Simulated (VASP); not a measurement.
# HfO₂: density of states

HfO₂, orthorhombic, space group Pca2₁ (No. 29), with a = 5.234 Å, b = 5.020 Å and c = 5.046 Å. An optB86b-vdW calculation by VASP (7 × 7 × 7 k-points). The cell was relaxed with optB86b-vdW. Zero is the top of the valence band.

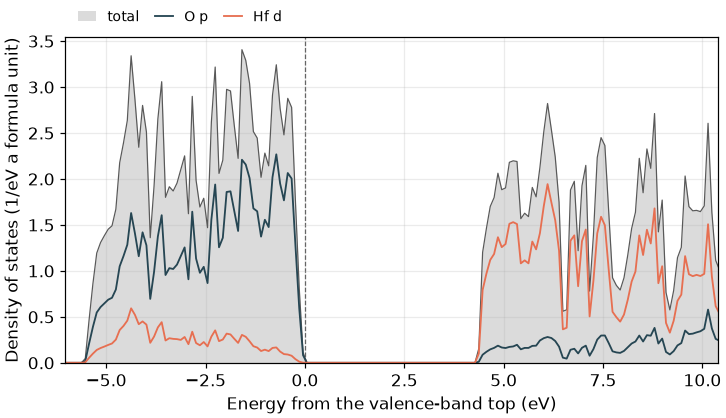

Between 0 and 4.39 eV the mesh has no states: that is the gap. From about −5.5 eV up to zero the filled states follow one another without a break and hold 12 electrons a formula unit; taken together they are mostly O p (about 60 %). The run's other 10 electrons a formula unit lie deeper. In the first eV above the gap the states are mostly Hf d (about 65 %). Gaps from optB86b-vdW tend to be too small. Shares are parts of the total, and like the curves by orbital they count only what lies inside spheres round the atoms. Spin–orbit coupling is left out. HfO₂ usually takes another structure.

Run time: 85 s on 8 MPI ranks of Intel Xeon 6975P-C (Granite Rapids), shared host (VASP, SCF and DOS, optB86b-vdW, HfO2, 12 atoms, k-mesh 7×7×7, cutoff 520 eV).
